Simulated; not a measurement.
## Single-point calculation of InBH₄O

The run: single-point calculation of InBH₄O. Method and program: RHF-CCSD(T), frozen core/def2-TZVPP.

The geometry is a minimum found at another level. The geometry comes from this level: PBE0-D4/def2-TZVP.

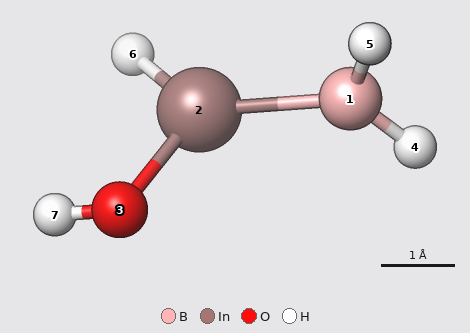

Fig. 1: The structure (ball-and-stick view, seen at a tilt; atoms are numbered from 1 in the order of the input). Sticks mark near contacts.

### Key numbers

```tsv
quantity	value
outcome	converged
total energy	−7939.4208 eV
mean-field energy	−7921.0048 eV
CCSD correlation	−17.8425 eV
(T) correction	−0.5735 eV
T1 diagnostic	0.016
SCF solution under orbital rotations	stable
hardware	2 threads of Intel Xeon, 11 GiB of memory available, shared host
wall time	23 s (CPU time 44 s)
peak memory	1.7 GiB
```

### Input file
```yaml
crystal:
  periodic: [false, false, false]
  atoms:
    - {symbol: B, position_ang: [0.557694, -0.355073, -1.536792]}
    - {symbol: In, position_ang: [0.016682, 0.548826, 0.435474]}
    - {symbol: O, position_ang: [-1.005762, -0.717972, 1.600758]}
    - {symbol: H, position_ang: [-0.165788, -0.260749, -2.483546]}
    - {symbol: H, position_ang: [1.585635, -0.945613, -1.689485]}
    - {symbol: H, position_ang: [0.250322, 2.063981, 1.225170]}
    - {symbol: H, position_ang: [-1.238802, -0.333401, 2.448421]}
basis:
  gaussian: {orbitals: def2-TZVPP}
correlation: {method: ccsd_t}
```

Launched with:
```bash
dft run in.yaml --threads 2 --pin off --events-out ev --progress --plain --max-ram 4352MiB
```

### Output
```
Functional definition: HF
  name "HF"
  cite "Fock, Z. Phys. 61, 126 (1930) doi:10.1007/BF01340294"
  parent pbe
  exchange = exact_x
  correlation = 0
1182 factors; integrals over basis functions are off by at most 7.7e-4 eV
mean field evaluation 1: about -7916.9377 eV, gradient 4.4e1 eV
mean field evaluation 2: about -7916.9728 eV, gradient 4.4e1 eV
mean field evaluation 4: about -7920.9519 eV, gradient 2.9e0 eV
mean field evaluation 8: about -7921.0045 eV, gradient 1.4e-1 eV
mean field evaluation 16: about -7918.6870 eV, gradient 3.7e1 eV
mean field -7921.00484185 eV, -291.0915588880 hartree, gradient 1.9e-6 eV, S^2 0.000000; 0 other end points of the search recorded, 0 dependent functions left out
6 core orbitals not correlated: weight in the atoms' cores, before any rotation towards them, 1.000 or more for the frozen orbitals, at most 0.000 for the correlated occupied ones
reference -7921.00484185 eV, -291.0915588880 hartree; 13, 13 occupied and 149, 149 virtual orbitals, 1182 factors
second order -17.36511505 eV of doubles, -0.00000000 eV of singles
cycle   1  -17.27021144 eV  change    9.5e-2 eV  update   1.1e-1
cycle   2  -17.72579721 eV  change   -4.6e-1 eV  update   3.6e-2
cycle   3  -17.85059172 eV  change   -1.2e-1 eV  update   2.3e-2
cycle   4  -17.84622734 eV  change    4.4e-3 eV  update   7.2e-3
cycle   5  -17.84161333 eV  change    4.6e-3 eV  update   3.9e-3
cycle   6  -17.84252366 eV  change   -9.1e-4 eV  update   1.5e-3
cycle   7  -17.84259088 eV  change   -6.7e-5 eV  update   6.7e-4
cycle   8  -17.84242965 eV  change    1.6e-4 eV  update   2.5e-4
cycle   9  -17.84248005 eV  change   -5.0e-5 eV  update   1.2e-4
cycle  10  -17.84257383 eV  change   -9.4e-5 eV  update   5.9e-5
cycle  11  -17.84250506 eV  change    6.9e-5 eV  update   3.1e-5
cycle  12  -17.84251643 eV  change   -1.1e-5 eV  update   1.7e-5
```

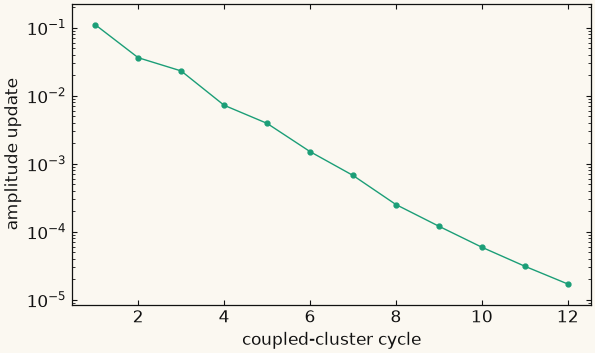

Fig. 2: Convergence of the coupled-cluster equations: amplitude update against the coupled-cluster cycle. The residual falls at every step.

```
perturbative correction -0.57346466 eV, -0.0210744376 hartree
Total energy: -7939.42082294 eV, -291.7683337104 hartree
```
